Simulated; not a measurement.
**Preparing SiO2 (P3_121) as a host crystal**

Aim: the runs on the perfect crystal SiO2 (P3_121) that a defect calculation needs first.

Method: plane-wave PAW DFT, r2SCAN; relaxation of the host's cell and atoms; PAW set soft_1, in the first sound run; inputs show where later runs differ.

### 1. Starting point

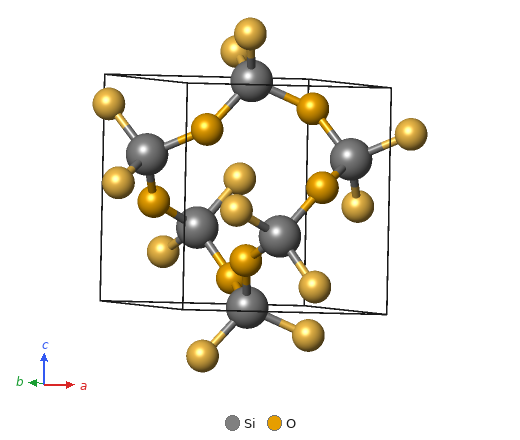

The starting structure, seen slightly off an axis (silicon grey, oxygen orange). Some periodic images of atoms are drawn too.

### 2. Host cell relaxation

Lattice and positions are set free, within the symmetry that the program keeps.

cell/input.yaml reads:

```yaml
crystal:
  lattice:
    - [4.9149662, 0.0, 0.0]
    - [-2.4574831, 4.2564856, 0.0]
    - [0.0, 0.0, 5.4313011]
  atoms:
    - { symbol: Si, position: [0.53108859, 0.53108859, 0.0] }
    - { symbol: Si, position: [0.0, 0.46891141, 0.66666667] }
    - { symbol: Si, position: [0.46891141, 0.0, 0.33333333] }
    - { symbol: O, position: [0.26922311, 0.41339429, 0.78489098] }
    - { symbol: O, position: [0.58660571, 0.85582882, 0.11822431] }
    - { symbol: O, position: [0.14417118, 0.73077689, 0.45155765] }
    - { symbol: O, position: [0.41339429, 0.26922311, 0.21510902] }
    - { symbol: O, position: [0.73077689, 0.14417118, 0.54844235] }
    - { symbol: O, position: [0.85582882, 0.58660571, 0.88177569] }
basis:
  ecutwfc: 500
  xc_grid: 2
hamiltonian:
  xc: r2scan
  pseudopotentials: { kind: paw, paw: { folder: soft_1 } }
kpoints:
  mp_grid: { grid: [7, 7, 5] }
scf:
  occupations: { method: fixed }
  max_iter: 100
relax:
  f_tol: 0.005
  max_steps: 60
  cell: {}
output:
  forces: true
  stress: true
checkpoint:
  write: "../cell.run"
  compress: false
  write_wavefunctions: false
  write_every: 100000
```

Launch:

```sh
dft run input.yaml --threads 8 --pin off --max-ram 22609MiB --backend cpu --events-out ev --progress --plain --runs-dir out
```

Numbers of over 12 decimals in the logs are rounded to 6 here.

Output:

```text
[... repeated set-up lines and file paths are left out, and long positions are rounded to six places ...]
Engine: dft, aarch64-unknown-linux-gnu
Pseudopotentials: kind: paw
Pseudopotential: Si, paw, valence charge 4, recommended cutoff 500 eV (meta_gga), soft_1/Si.paw
Pseudopotential: O, paw, valence charge 6, recommended cutoff 500 eV (meta_gga), soft_1/O.paw
Functional definition: r2SCAN
  parameter k0 = 0.174
  parameter k1 = 0.065
  parameter a1 = 4.9479
  exchange = r2scan_x(k0 = k0, k1 = k1, a1 = a1)
  correlation = r2scan_c
Crystal: 9 atoms, lattice volume = 113.625 Å³
Basis set: ecut = 500 eV, 2869 PW (Γ), exchange–correlation on 72×72×80 points (8 copies of the dense FFT grid, shifted against one another)
Bands: 33, of which v1, the nominal top of the filled ones, is band 24 counted from 1 (23 counted from 0)
Symmetry: 6 space group operations
Space group: P3121 (ITA 152), of the structure as read, at distance tolerance 4.8e-5 Å
k-points: 32 of 245 (time reversal used)
Non-local potential: Si, projectors of the file, l = 0: 2, l = 1: 2, l = 2: 1
Non-local potential: O, projectors of the file, l = 0: 2, l = 1: 2, l = 2: 1
PAW form: soft (Blöchl's): semilocal exchange-correlation on the pseudo side does not see the compensation charge
PAW frozen core: Si, regenerated for the run's functional (the file was generated under x = pbe(κ = 0.804, μ = 0.219515), c = pbe(β = 0.066725))
PAW frozen core: O, regenerated for the run's functional (the file was generated under x = pbe(κ = 0.804, μ = 0.219515), c = pbe(β = 0.066725))
PAW one-centre angular grid: Si, 302 points (default); XC on 160 Gauss nodes
PAW one-centre angular grid: O, 302 points (default); XC on 160 Gauss nodes
Initial density: superposition of atomic densities (chi_scale 0.1, normalization cell, long waves kept (reshape's long-wave potential 0.01 eV rms))
Initial wavefunctions: pseudopotential atomic-orbital guess
Functional: x = r2scan, c = r2scan; τ floored in thin density (d = 2e-4 eV/Å³)
SCF iter   1: F=—  HF=-5343.927866 eV  |F-HF|=—  |Δ(HF+E_count)|=         —  Δρ=1.31e-1  dr2=1.77e1  dr2_τ=2.05e0  ethr=3.10e-3  ⟨swp⟩=4.9  Hψ=4572  notcnv=0  defer=183
preconditioner: auto → Resta (q_TF=auto, 2.363 Å⁻¹)  ε∞=2.6  [insulator: Δε(μ)=7.823 eV  Ē_g=19.279 eV  n_scr=22 (ndim 8)  ℏωp=24.1 eV  f_vac=0.003  ε∞_Penn≈2.6]
SCF iter   2: F=—  HF=-5339.845741 eV  |F-HF|=—  |Δ(HF+E_count)|=    4.08e0  Δρ=4.41e-2  dr2=1.05e0  dr2_τ=3.68e-1  ethr=3.10e-3  ⟨swp⟩=3.3  Hψ=2572  notcnv=0  defer=185
SCF iter   3: F=—  HF=-5340.237868 eV  |F-HF|=—  |Δ(HF+E_count)|=   3.92e-1  Δρ=2.18e-2  dr2=2.93e-1  dr2_τ=2.14e-2  ethr=2.19e-3  ⟨swp⟩=2.1  Hψ=1065  notcnv=0  defer=176
automatic band count: iteration 3 solves 32 bands in place of 33: the levels show a gap, and the empty bands left out lie too high to hold charge; the band table lists the bands solved (type scf.n_extra_bands for more)
SCF iter   4: F=—  HF=-5340.298458 eV  |F-HF|=—  |Δ(HF+E_count)|=   6.06e-2  Δρ=1.76e-3  dr2=2.01e-3  dr2_τ=2.93e-4  ethr=6.11e-4  ⟨swp⟩=4.0  Hψ=1862  notcnv=0  defer=191
SCF iter   5: F=—  HF=-5340.299863 eV  |F-HF|=—  |Δ(HF+E_count)|=   1.41e-3  Δρ=2.46e-4  dr2=8.28e-5  dr2_τ=9.84e-6  ethr=4.20e-6  ⟨swp⟩=2.7  Hψ=1650  notcnv=0  defer=191
SCF iter   6: F=—  HF=-5340.299922 eV  |F-HF|=—  |Δ(HF+E_count)|=   5.89e-5  Δρ=7.40e-5  dr2=4.79e-6  dr2_τ=5.84e-7  ethr=1.72e-7  ⟨swp⟩=2.3  Hψ=1728  notcnv=0  defer=191
SCF iter   7: F=-5340.299924 eV  HF=-5340.299924 eV  |F-HF|=4.17e-8  |Δ(HF+E_count)|=   2.44e-6  Δρ=7.72e-6  dr2=7.77e-8  dr2_τ=5.90e-9  ethr=2.08e-10  ⟨swp⟩=4.3  Hψ=4935  notcnv=0
SCF 1 converged in 7 iterations: F = -5340.299924 eV  dr2 = 7.77e-8
  greatest PAW one-centre occupation: 0.868 electrons in one spin orbital (limit 2), on the O atom at site 6 (counted from 0), in its partial waves of l = 0
relax step   1: F+E_penalty+E_count = -5340.29992437 eV  Δ(F+E_penalty+E_count) = +0.000e0 eV  max|allowed force component| = 1.631e-2 eV/Å  Δτ_max = 0.0000 Å  P = +0.058 GPa  Ω = 113.625 Å³  (7 SCF iters, dr2 threshold 1.00e-7 eV, accepted)
[... the SCF cycles and remarks between the steps are left out from here to the last step ...]
relax step   2: F+E_penalty+E_count = -5340.30012170 eV  Δ(F+E_penalty+E_count) = -1.973e-4 eV  max|allowed force component| = 1.263e-2 eV/Å  Δτ_max = 0.0006 Å  P = +0.037 GPa  Ω = 113.630 Å³  energy of the carried Pulay correction = -2.998e-6 eV  (4 SCF iters, dr2 threshold 6.68e-8 eV, accepted)
relax step   3: F+E_penalty+E_count = -5340.30034137 eV  Δ(F+E_penalty+E_count) = -2.197e-4 eV  max|allowed force component| = 2.554e-3 eV/Å  Δτ_max = 0.0014 Å  P = +0.007 GPa  Ω = 113.600 Å³  energy of the carried Pulay correction = +1.801e-5 eV  (5 SCF iters, dr2 threshold 3.09e-8 eV, accepted)
Initial wavefunctions: pseudopotential atomic-orbital guess (no wavefunctions were taken with the density)
iter 1 solved again at ethr=1.49e-7 eV; its pass at ethr=3.10e-3 eV (dr2=7.16e-5 eV) is discarded
SCF iter   1: F=—  HF=-5340.300312 eV  |F-HF|=—  |Δ(HF+E_count)|=         —  Δρ=2.15e-5  dr2=3.92e-8  dr2_τ=5.35e-8  ethr=1.49e-7  ⟨swp⟩=3.9  Hψ=7838  notcnv=0  defer=223
SCF iter   2: F=—  HF=-5340.300314 eV  |F-HF|=—  |Δ(HF+E_count)|=   2.19e-6  Δρ=1.06e-5  dr2=6.46e-9  dr2_τ=5.76e-8  ethr=8.17e-11  ⟨swp⟩=3.0  Hψ=2293  notcnv=0  defer=223
SCF iter   3: F=—  HF=-5340.300314 eV  |F-HF|=—  |Δ(HF+E_count)|=   2.52e-7  Δρ=3.83e-6  dr2=1.02e-9  dr2_τ=7.25e-9  ethr=1.35e-11  ⟨swp⟩=2.1  Hψ=1563  notcnv=0  defer=223
SCF iter   4: F=-5340.300314 eV  HF=-5340.300314 eV  |F-HF|=6.37e-11  |Δ(HF+E_count)|=   3.64e-8  Δρ=1.99e-7  dr2=3.17e-11  dr2_τ=1.28e-11  ethr=1.00e-12  ⟨swp⟩=3.6  Hψ=4427  notcnv=0
SCF 4 converged in 4 iterations: F = -5340.300314 eV  dr2 = 3.17e-11
relax step   4: F+E_penalty+E_count = -5340.30031409 eV  Δ(F+E_penalty+E_count) = +2.728e-5 eV  max|allowed force component| = 2.567e-3 eV/Å  Δτ_max = 0.0000 Å  P = +0.007 GPa  Ω = 113.600 Å³  stress off target by 1.43e-2 GPa  SCF on the basis re-selected at this cell (its energy is not comparable with the rows above)  (4 SCF iters)
basis re-selected at this cell: Δ(F+E_penalty+E_count) = +2.728e-5 eV, ΔP = +0.000 GPa vs the last step (what re-selecting the basis moved, of the pressure what is left beyond the Pulay correction that the steps carried, after the strain that the cell walked [...]
SCF converged after 4 iterations
Free energy (F): -5340.300314 eV
Harris-Foulkes:  -5340.300314 eV  (|F-HF|=6.37e-11)
Internal energy: -5340.300314 eV  (E = F + TS)
E sigma→0 (E₀):  -5340.300314 eV
Fermi energy:    2.002561 eV
--- Per-component energies (eV) ---
  E_band       = -243.266415
  E_kinetic    = 1175.341732
  E_local      = -2933.055276  (includes V_loc(G=0)·N_el)
  E_nonlocal   = 373.925185
  E_hartree    = 1076.899483
  E_xc         = -590.261771
  E_vxc        = -777.985933  (∫ρ·V_xc dr)
  E_paw        = -2550.673360  (= ΣΔE_a)
  E_vpaw       = -283.961503  (= ΣTr[D̂ρ^β])
  E_aug_tail   = 0.001724  (compensation charges beyond the density's cutoff)
  E_vtau       = 48.668742  (kinetic-family band-sum trace: ∫τ·v_τ [+ j·A + Jᵃ·Aᵃ] dr)
  E_ewald      = -1892.057084
  E_core_change = -0.420946  (= ΣΔE_core)
  E_smearing   = -0.000000  (= −TS)
  E_closure    = -0.000000  (closes the sum)
  Σ components = -5340.300314   (vs F -5340.300314, Δ=0.00e0)
--- Forces (eV/Å), atoms counted from 1 ---
  atom   1  Si     0.00015344     0.00026577    -0.00000000
  atom   2  Si     0.00015344    -0.00026577     0.00000000
  atom   3  Si    -0.00030689    -0.00000000     0.00000000
  atom   4  O     -0.00033301    -0.00256735    -0.00175789
  atom   5  O      0.00238989     0.00099528    -0.00175789
  atom   6  O     -0.00205689     0.00157207    -0.00175789
  atom   7  O     -0.00205689    -0.00157207     0.00175789
  atom   8  O      0.00238989    -0.00099528     0.00175789
  atom   9  O     -0.00033301     0.00256735     0.00175789
  max |Σ_I F_I| component: 6.02e-17 eV/Å
--- Stress (GPa, compression-positive) ---
        0.003444       0.000000      -0.000000
        0.000000       0.003444       0.000000
       -0.000000       0.000000       0.014338
  P = ⅓ Tr σ = 0.0071 GPa (0.071 kbar)
--- Relaxed structure (3 steps of the walk, 3 accepted, 1 SCFs on fresh bases) ---
  F+E_penalty+E_count = -5340.30031409 eV   max|allowed force component| = 2.567e-3 eV/Å   (the final SCF, on the basis selected at the relaxed cell)
  cell:  # Å, volume = 113.5996 Å³
    - [4.921102, 0, -5.3488269983078565e-19]
    - [-2.460551, 4.261799, 2.6744134991539282e-19]
    - [-5.910740529298038e-19, 0, 5.416535]
  atoms:
    - { symbol: Si, position: [0.531029, 0.531029, 0] }
    - { symbol: Si, position: [-2.7675502216775916e-17, 0.468971, 0.666667] }
    - { symbol: Si, position: [0.468971, 0, 0.333333] }
    - { symbol: O, position: [0.269038, 0.413213, 0.784584] }
    - { symbol: O, position: [0.586787, 0.855825, 0.117918] }
    - { symbol: O, position: [0.144175, 0.730962, 0.451251] }
    - { symbol: O, position: [0.413213, 0.269038, 0.215416] }
    - { symbol: O, position: [0.730962, 0.144175, 0.548749] }
    - { symbol: O, position: [0.855825, 0.586787, 0.882082] }
```

Run time: 10 s. Hardware: 8 threads of Arm Neoverse V2, shared host; peak memory 0.58 GiB.

Relaxation path:

```tsv
step	energy less that of the first step (eV)	largest force component (eV/Å)	pressure (GPa)	volume (Å³)
1	0.0000	0.0163	0.06	113.63
2	-0.0002	0.0126	0.04	113.63
3	-0.0004	0.0026	0.01	113.60
4*	-0.0004	0.0026	0.01	113.60
```

Relaxation steps marked * repeat the geometry before them on a plane-wave basis chosen anew for their cell, so energy and pressure can jump there.

The run keeps the 6 symmetry operations that it works with, so distortions that break them were not tested.

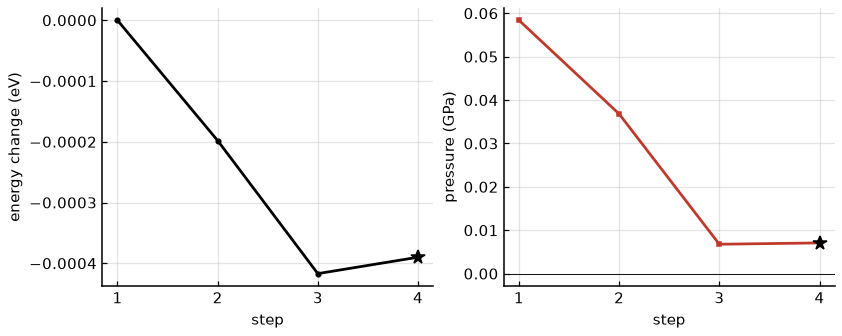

Energy and pressure along the relaxation. Stars mark steps on a basis chosen anew.

```tsv
conventional cell, symmetrised	before	after	change
a (Å)	4.915	4.921	+0.1 %
b (Å)	4.915	4.921	+0.1 %
c (Å)	5.431	5.417	-0.3 %
volume (Å³/atom)	12.63	12.62	-0.0 %
```

Numbers from this step:

| Item | Value |
| --- | --- |
| pressure | 0.007076 GPa |

The cell shrank by 0.0 % in volume.

### 3. Dielectric tensors of the host

The response to a uniform electric field gives the electronic dielectric tensor.

This step: plane-wave PAW DFPT, PBEsol; dielectric tensors, Born charges and zone-centre modes of the host; PAW set soft_1.

eps/input.yaml reads:

```yaml
crystal:
  lattice:
    - [4.9211020672, 0.0, 0.0]
    - [-2.4605510336, 4.2617994048, 0.0]
    - [0.0, 0.0, 5.4165347629]
  atoms:
    - { symbol: Si, position: [0.5310287163, 0.5310287163, 0.0] }
    - { symbol: Si, position: [0.0, 0.4689712837, 0.6666666667] }
    - { symbol: Si, position: [0.4689712837, 0.0, 0.3333333333] }
    - { symbol: O, position: [0.2690380509, 0.413212997, 0.7845842363] }
    - { symbol: O, position: [0.586787003, 0.8558250538, 0.1179175696] }
    - { symbol: O, position: [0.1441749462, 0.7309619491, 0.4512509029] }
    - { symbol: O, position: [0.413212997, 0.2690380509, 0.2154157637] }
    - { symbol: O, position: [0.7309619491, 0.1441749462, 0.5487490971] }
    - { symbol: O, position: [0.8558250538, 0.586787003, 0.8820824304] }
basis:
  ecutwfc: 420
hamiltonian:
  xc: pbesol
  pseudopotentials: { kind: paw, paw: { folder: soft_1 }, xc_functional: pbe }
kpoints:
  mp_grid: { grid: [6, 6, 5] }
scf:
  occupations: { method: fixed }
  max_iter: 100
phonons:
  method: dfpt
  dielectric: true
  rigid_motions: translations
```

Output:

```text
[...]
Crystal: 9 atoms, lattice volume = 113.600 Å³
Basis set: ecut = 420 eV, 2209 PW (Γ), exchange–correlation on 72×72×96 points (8 copies of the dense FFT grid, shifted against one another)
Bands: 33, of which v1, the nominal top of the filled ones, is band 24 counted from 1 (23 counted from 0)
Symmetry: 6 space group operations
k-points: 92 of 180 (irreducible under 1 space group operation, time reversal used)
[...]
SCF iter   1: F=—  HF=-5244.294558 eV  |F-HF|=—  |Δ(HF+E_count)|=         —  Δρ=1.24e-1  dr2=1.58e1  ethr=3.10e-3  ⟨swp⟩=5.0  Hψ=13148  notcnv=0  defer=552
[...]
SCF iter  10: F=-5239.863314 eV  HF=-5239.863314 eV  |F-HF|=7.28e-12  |Δ(HF+E_count)|=  2.06e-10  Δρ=6.00e-8  dr2=4.63e-12  ethr=1.00e-12  ⟨swp⟩=18.2  Hψ=23932  notcnv=0
SCF 1 converged in 10 iterations: F = -5239.863314 eV  dr2 = 4.63e-12
[...]
NSCF: frozen V_eff on 5 k-points
DFPT response loops at Γ: preconditioner auto → none (the input reference at scf.mixing.eps_inf says where Resta's filter doesn't serve); β = 0.50; Broyden in place of MSR1
SCF converged after 10 iterations
Free energy (F): -5239.863314 eV
[...]
Internal energy: -5239.863314 eV  (E = F + TS)
E sigma→0 (E₀):  -5239.863314 eV
Fermi energy:    2.386299 eV
[...]
--- Band table (eV; the first three rows and the last of 92) ---
[...]
[... further k-points left out ...]
--- Phonons (Γ-DFPT): 5 representative perturbations + reference, on 92 of 180 k-points (Σ response iterations 20) ---
  k mesh reduced under 1 symmetry operation, with k and −k counted as one. Each operation leaves every solved perturbation unchanged. A smaller set is not considered because the run solves the response to a homogeneous field
  ASR residual: 1.325e-5 → 0.000e0 eV/Å²; symmetrization residual: 2.473e-5 eV/Å²
  ASR residual per site (eV/Å²): 1.20e-5 1.20e-5 1.32e-5 9.38e-6 9.16e-6 1.12e-5 1.12e-5 9.16e-6 9.38e-6
  Γ frequencies (cm⁻¹): 0.00 0.00 0.00 103.97 103.97 196.07 242.72 242.72 332.13 336.48 369.71 369.71 420.23 420.23 443.56 465.45 686.33 686.33 769.55 787.81 787.81 1070.97 1070.97 1079.37 1086.33 1157.37 1157.37
  ε∞ (high-frequency dielectric tensor):
        2.485889    -0.000000     0.000000
       -0.000000     2.485889     0.000000
        0.000000     0.000000     2.518777
  ε⁰ (static dielectric tensor: ions relaxed, cell fixed):
        4.638122     0.000000     0.000000
        0.000000     4.638122     0.000000
        0.000000     0.000000     4.864353
  ε⁰ − ε∞ (ionic part):
        2.152234     0.000000     0.000000
        0.000000     2.152234     0.000000
        0.000000     0.000000     2.345576
  softest optical mode at Γ: 103.97 cm⁻¹; the repairs (sum rule, projections) moved no ω² at Γ by more than (3.43 cm⁻¹)²
  Born effective charges Z* (e; rows j = field, columns β = displacement):
    site 0:
         3.49994   -0.29259    0.26687
        -0.29259    3.16208   -0.15408
        -0.23073    0.13321    3.45282
    site 1:
         3.49994    0.29259   -0.26687
         0.29259    3.16208   -0.15408
         0.23073    0.13321    3.45282
    site 2:
         2.99316   -0.00000    0.00000
         0.00000    3.66886    0.30816
         0.00000   -0.26642    3.45282
    site 3:
        -2.27806   -0.08530   -0.80716
        -0.03162   -1.05295   -0.06864
        -0.81114   -0.14234   -1.72641
    site 4:
        -1.40986    0.53287    0.46302
         0.58656   -1.92115   -0.66470
         0.52884   -0.63130   -1.72641
    site 5:
        -1.30860   -0.52810    0.34414
        -0.47441   -2.02241    0.73334
         0.28230    0.77364   -1.72641
    site 6:
        -1.30860    0.52810   -0.34414
         0.47441   -2.02241    0.73334
        -0.28230    0.77364   -1.72641
    site 7:
        -1.40986   -0.53287   -0.46302
        -0.58656   -1.92115   -0.66470
        -0.52884   -0.63130   -1.72641
    site 8:
        -2.27806    0.08530    0.80716
         0.03162   -1.05295   -0.06864
         0.81114   -0.14234   -1.72641
  Z* charge neutrality: 1.896e-5 e pre-enforcement
  k-mesh period / interband length: 27.1 Å / 0.98 Å = 27.71 at k = (0.0000, 0.0000, 0.0000), direct gap 6.138 eV — 14 or more, which is no proof of convergence
  optical modes at Γ without the LO–TO term, one row a degenerate level:
      ω (cm⁻¹)  modes    IR ((D/Å)²/amu)
        103.97      2             0.0008
        196.07      1             0.0000
        242.72      2             0.4228
        332.13      1             0.0000
[...]
optical modes at Γ + LO–TO along q̂ = [1.0000, 0.0000, 0.0000]:
      ω (cm⁻¹)  modes    IR ((D/Å)²/amu)
[...]
optical modes at Γ + LO–TO along q̂ = [0.0000, 1.0000, 0.0000]:
      ω (cm⁻¹)  modes    IR ((D/Å)²/amu)
[...]
optical modes at Γ + LO–TO along q̂ = [0.0000, 0.0000, 1.0000]:
      ω (cm⁻¹)  modes    IR ((D/Å)²/amu)
[...]
360.62      1             1.0042
        369.71      2             6.4431
        420.23      2            15.3406
        443.56      1             0.0000
        517.24      1             5.1114
        686.33      2             1.3670
        782.78      1             1.9634
        787.81      2             6.6565
       1070.97      2            84.2014
       1086.33      1             0.0000
       1157.37      2             1.2945
       1238.16      1            53.1317
```

Wall time 56 s (8 threads); peak memory 1.6 GiB; 6.8 min of CPU time.

In the SCF lines HF is the Harris–Foulkes energy and dr2 the Hartree energy of the density residual, in eV; the loop may stop once dr2 is under the threshold and the program's other checks hold. Hψ counts applications of the Hamiltonian.

Electronic dielectric tensor:

```
2.49 0.00 0.00
0.00 2.49 0.00
0.00 0.00 2.52
```

Static dielectric tensor:

```
4.64 0.00 0.00
0.00 4.64 0.00
0.00 0.00 4.86
```

The principal values of the electronic dielectric tensor are 2.49, 2.49 and 2.52. The principal values of the static dielectric tensor are 4.64, 4.64 and 4.86.

### 4. Primitive cell on a dense mesh

A dense mesh gives the host's converged energy, against which the supercell's sampling is tested.

This step: plane-wave PAW DFT, r2SCAN; single point of the host's primitive cell on a dense mesh; PAW set soft_1.

dense/input.yaml, as its differences from eps/input.yaml of step 3:

```diff
@@ -16,14 +16,11 @@
 basis:
-  ecutwfc: 420
+  ecutwfc: 500
+  xc_grid: 2
 hamiltonian:
-  xc: pbesol
-  pseudopotentials: { kind: paw, paw: { folder: soft_1 }, xc_functional: pbe }
+  xc: r2scan
+  pseudopotentials: { kind: paw, paw: { folder: soft_1 } }
 kpoints:
-  mp_grid: { grid: [6, 6, 5] }
+  mp_grid: { grid: [7, 7, 5] }
 scf:
-  occupations: { method: fixed }
-  max_iter: 100
-phonons:
-  method: dfpt
-  dielectric: true
-  rigid_motions: translations
+  occupations: { method: fermi_dirac, width: 0.01 }
+  max_iter: 80
```

Output:

```text
[...]
Crystal: 9 atoms, lattice volume = 113.600 Å³
Basis set: ecut = 500 eV, 2869 PW (Γ), exchange–correlation on 72×72×80 points (8 copies of the dense FFT grid, shifted against one another)
Bands: 33, of which v1, the nominal top of the filled ones, is band 24 counted from 1 (23 counted from 0)
Symmetry: 6 space group operations
[...]
k-points: 32 of 245 (time reversal used)
[...]
SCF iter   1: F=—  HF=-5343.922930 eV  |F-HF|=—  |Δ(HF+E_count)|=         —  Δρ=1.31e-1  dr2=1.77e1  dr2_τ=2.05e0  ethr=3.10e-3  ⟨swp⟩=7.2  Hψ=5544  notcnv=0
[...]
SCF iter   7: F=-5340.300314 eV  HF=-5340.300314 eV  |F-HF|=4.27e-8  |Δ(HF+E_count)|=   2.70e-6  Δρ=6.74e-6  dr2=5.25e-8  dr2_τ=4.70e-9  ethr=2.37e-10  ⟨swp⟩=3.4  Hψ=2708  notcnv=0
SCF 1 converged in 7 iterations: F = -5340.300314 eV  dr2 = 5.25e-8
[...]
SCF converged after 7 iterations
Free energy (F): -5340.300314 eV
[...]
Internal energy: -5340.300314 eV  (E = F + TS)
E sigma→0 (E₀):  -5340.300314 eV
Fermi energy:    5.317769 eV
[...]
```

Elapsed: 3.1 s, on 8 threads; peak memory 0.54 GiB.

[end of part 1 of 3]

[Logs are printed without paths, hosts, clocks, repeated set-up lines and the standing remarks that a program may print on its own settings, such as how far it seeks lower states.]

[Hosts, paths, dates, database ids (printed as entryN), source tags and the programs' standing remarks are cut or masked in the printed files.]

[Runs of the host that timed out are not shown.]

[For some hosts the program warned that the k-mesh of the response run may be too coarse for force constants and the static dielectric constant; such warnings are not always shown.]
